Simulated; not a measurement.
**Re: single-point calculation**

The run: single-point calculation of Re (C2/m, 2 atoms in the cell). Method and program: DFT PBEsol, scalar-relativistic, plane waves, PAW, no spin polarisation.

The structure derives from a Materials Project entry. Figures and captions count atoms from 1; the log counts them from 0 in places.

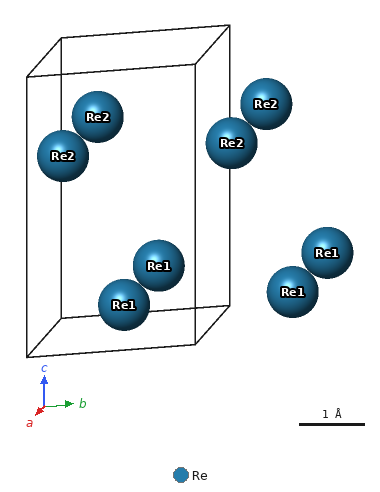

*The input geometry (ball-and-stick view of the cell of the calculation, repeated 2 × 2 × 1, seen slightly off an axis; atoms are numbered from 1 in the order of the input).*

Input file
```yaml
crystal:
  lattice:
    - [2.7502953086, 0.0, 0.0]
    - [-1.3751476543, 2.3818256051, 0.0]
    - [0.0, 0.0, 4.4432902328]
  atoms:
    - { symbol: Re, position: [0.3222703907, 0.6445407814, 0.203187843] }
    - { symbol: Re, position: [0.6777296093, 0.3554592186, 0.796812157] }
basis:
  ecutwfc: 420
kpoints:
  mp_grid: { grid: [18, 18, 10] }
hamiltonian:
  xc: pbesol
  pseudopotentials: { kind: paw }
scf:
  occupations: { method: gaussian, width: 0.15 }
output:
  forces: true
  stress: true
  eigenvalues: true
```

Machine: 1 thread of Arm Neoverse N1, 98 GiB of memory available, shared host.

Launch command:
```bash
dft run input.yaml --threads 1 --pin off --max-ram 2048MiB --backend cpu --events-out ev --progress --plain --runs-dir out
```

Output
```
Engine: dft, aarch64-unknown-linux-gnu
Pseudopotentials: kind: paw
Pseudopotential: Re, paw, valence charge 15, recommended cutoff 420 eV (normal), Re.paw
Functional definition: PBEsol
  exchange = pbesol_x
  correlation = pbesol_c
Crystal: 2 atoms, lattice volume = 29.107 Å³
Basis set: ecut = 420 eV, 573 PW (Γ), exchange–correlation on 40×40×60 points (8 copies of the dense FFT grid, shifted against one another)
Bands: 19, of which v1, the nominal top of the filled ones, is band 15 counted from 1 (14 counted from 0)
Symmetry: 4 space group operations
Space group: C2/m (ITA 12), of the structure as read, at distance tolerance 3.1e-5 Å
k-points: 866 of 3240
Non-local potential: Re, projectors of the file, l = 0: 3, l = 1: 2, l = 2: 2, l = 3: 1
PAW form: soft (Blöchl's): semilocal exchange-correlation on the pseudo side does not see the compensation charge
PAW frozen core: Re, regenerated for the run's functional, and the local potential with it (the file was generated under x = pbe(κ = 0.804, μ = 0.2195149727645171), c = pbe(β = 0.06672455060314922))
PAW one-centre angular grid: Re, 590 points (default); XC on 64 Gauss nodes
Initial density: superposition of atomic densities (neutral atoms: chi_scale 0, normalization atom), corrected by the library's trained network
Initial wavefunctions: pseudopotential atomic-orbital guess
Functional: x = pbesol(κ = 0.804, μ = 0.12345679012345678), c = pbesol(β = 0.046)
SCF iter   1: F=—  HF=-21473.377484 eV  |F-HF|=—  |Δ(HF+E_count)|=         —  Δρ=1.01e-2  dr2=1.28e-2  ethr=1.77e-3  ⟨swp⟩=5.2  Hψ=77057  notcnv=0
preconditioner: auto → none  [metal: Δε(μ)=0.003 eV  Ē_g=6.635 eV  σ=0.150 eV  W_gap=0.01  n_scr=8 (ndim 8)  ℏωp=25.8 eV  f_vac=0.000  D(μ)=1.29/eV (n_scr^D=10)  sad-step TF]
SCF iter   2: F=—  HF=-21473.376769 eV  |F-HF|=—  |Δ(HF+E_count)|=   7.15e-4  Δρ=5.88e-3  dr2=4.97e-3  ethr=4.25e-5  ⟨swp⟩=1.1  Hψ=23543  notcnv=0
SCF iter   3: F=—  HF=-21473.376158 eV  |F-HF|=—  |Δ(HF+E_count)|=   6.11e-4  Δρ=5.13e-4  dr2=1.52e-4  ethr=1.66e-5  ⟨swp⟩=2.0  Hψ=22438  notcnv=0
SCF iter   4: F=—  HF=-21473.376132 eV  |F-HF|=—  |Δ(HF+E_count)|=   2.61e-5  Δρ=2.21e-4  dr2=3.82e-5  ethr=5.05e-7  ⟨swp⟩=2.1  Hψ=24952  notcnv=0
SCF iter   5: F=—  HF=-21473.376149 eV  |F-HF|=—  |Δ(HF+E_count)|=   1.69e-5  Δρ=7.52e-5  dr2=2.87e-6  ethr=1.27e-7  ⟨swp⟩=2.0  Hψ=22447  notcnv=0
SCF iter   6: F=—  HF=-21473.376148 eV  |F-HF|=—  |Δ(HF+E_count)|=   6.39e-7  Δρ=1.77e-5  dr2=1.27e-7  ethr=9.56e-9  ⟨swp⟩=2.0  Hψ=22281  notcnv=0
SCF iter   7: F=-21473.376148 eV  HF=-21473.376148 eV  |F-HF|=1.13e-9  |Δ(HF+E_count)|=   2.52e-8  Δρ=2.77e-6  dr2=1.93e-9  ethr=3.33e-10  ⟨swp⟩=4.5  Hψ=55355  notcnv=0
SCF 1 converged in 7 iterations: F = -21473.376148 eV  dr2 = 1.93e-9
  greatest PAW one-centre occupation: 0.999 electrons in one spin orbital (limit 2), on the Re atom at site 1 (counted from 0), in its partial waves of l = 0
SCF converged after 7 iterations
Free energy (F): -21473.376148 eV
Harris-Foulkes:  -21473.376148 eV  (|F-HF|=1.13e-9)
Internal energy: -21473.361435 eV  (E = F + TS)
E sigma→0 (E₀):  -21473.368792 eV
Entropy (-TS):   -0.014713 eV (-7.356 meV/atom)
Fermi energy:    24.183687 eV
--- Per-component energies (eV) ---
  E_band       = -142.557297
  E_kinetic    = 1094.360090
  E_local      = -1722.436975  (includes V_loc(G=0)·N_el)
  E_nonlocal   = 103.209388
  E_hartree    = 643.758430
  E_xc         = -805.810950
  E_vxc        = -612.323225  (∫ρ·V_xc dr)
  E_paw        = -17063.157582  (= ΣΔE_a)
  E_vpaw       = -292.881951  (= ΣTr[D̂ρ^β])
  E_aug_tail   = -0.000144  (compensation charges beyond the density's cutoff)
  E_ewald      = -3723.750216
  E_core_change = 0.466523  (= ΣΔE_core)
  E_smearing   = -0.014713  (= −TS)
  E_closure    = 0.000000  (closes the sum)
  Σ components = -21473.376148   (vs F -21473.376148, Δ=0.00e0)
--- Forces (eV/Å), atoms counted from 1 ---
  atom   1  Re     0.00000000     0.87575744     6.99510407
  atom   2  Re     0.00000000    -0.87575744    -6.99510407
  max |Σ_I F_I| component: 0.00e0 eV/Å
--- Stress (GPa, compression-positive) ---
       32.843764       0.000000       0.000000
        0.000000      21.914621       5.855610
        0.000000       5.855609      45.359860
  P = ⅓ Tr σ = 33.3727 GPa (333.727 kbar)
--- Band table (eV; the first three rows and the last of 866) ---
  k-point 0: bands = ["-55.6744", "-55.3453", "-18.5140", "-17.2944", "-17.1369", "-16.8367", "-16.7289", "-16.5951", "14.2560", "16.8841", "21.6309", "21.7448", "21.7666", "21.9760", "22.6160", "24.9633", "25.5339", "26.4416", "27.7822"]
  k-point 1: bands = ["-55.6733", "-55.3464", "-18.4973", "-17.2924", "-17.1357", "-16.8391", "-16.7310", "-16.6144", "14.3680", "16.8978", "21.5896", "21.6296", "21.7931", "21.9946", "22.4609", "25.0231", "25.6168", "26.1225", "27.8297"]
  k-point 2: bands = ["-55.6703", "-55.3495", "-18.4519", "-17.2872", "-17.1324", "-16.8468", "-16.7367", "-16.6653", "14.6906", "16.9266", "21.3899", "21.5234", "21.7264", "21.9927", "22.0916", "25.2051", "25.4873", "25.8639", "27.9295"]
  k-point 865: bands = ["-55.4680", "-55.3903", "-18.3409", "-18.2201", "-17.7494", "-17.1198", "-17.0133", "-16.8389", "18.4823", "19.1511", "19.4570", "20.4974", "21.4250", "22.8208", "23.5864", "25.9901", "27.5294", "28.3486", "29.7976"]
```

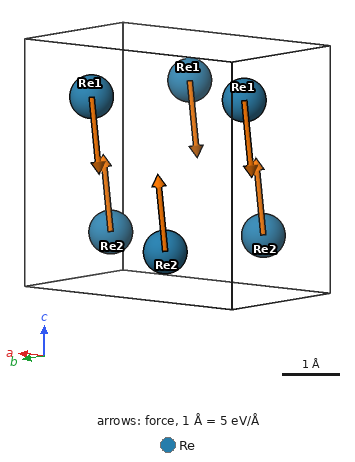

*Forces on the atoms as orange arrows (ball-and-stick view of the cell 2 times as large as that of the calculation, set on its symmetry axes, seen at an oblique angle; atoms are numbered from 1 in the order of the input).*

The largest act on Re1, Re2 (7.05 eV/Å). The geometry is not a stationary point of this energy.

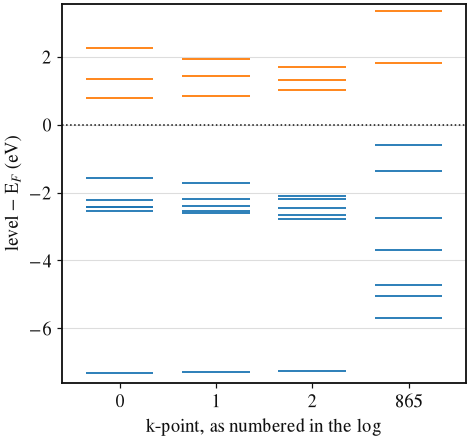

*Kohn–Sham levels near the Fermi level (dotted) at the few k-points that the log prints; levels within 0.02 eV of each other stand side by side.*

The system is metallic on the full mesh.

Key numbers

- outcome: converged
- space group (tolerance 0.01 Å): C2/m (12)
- electrons treated: 30
- free energy: −21473.3761 eV
- Fermi energy: 24.184 eV
- gap on the k-point mesh: none (metallic)
- pressure: 33.37 GPa
- largest force (length of the vector): 7.050 eV/Å
- wall time: 35 s
- peak memory: 0.61 GiB

Spin–orbit coupling is left out, which matters for Re.
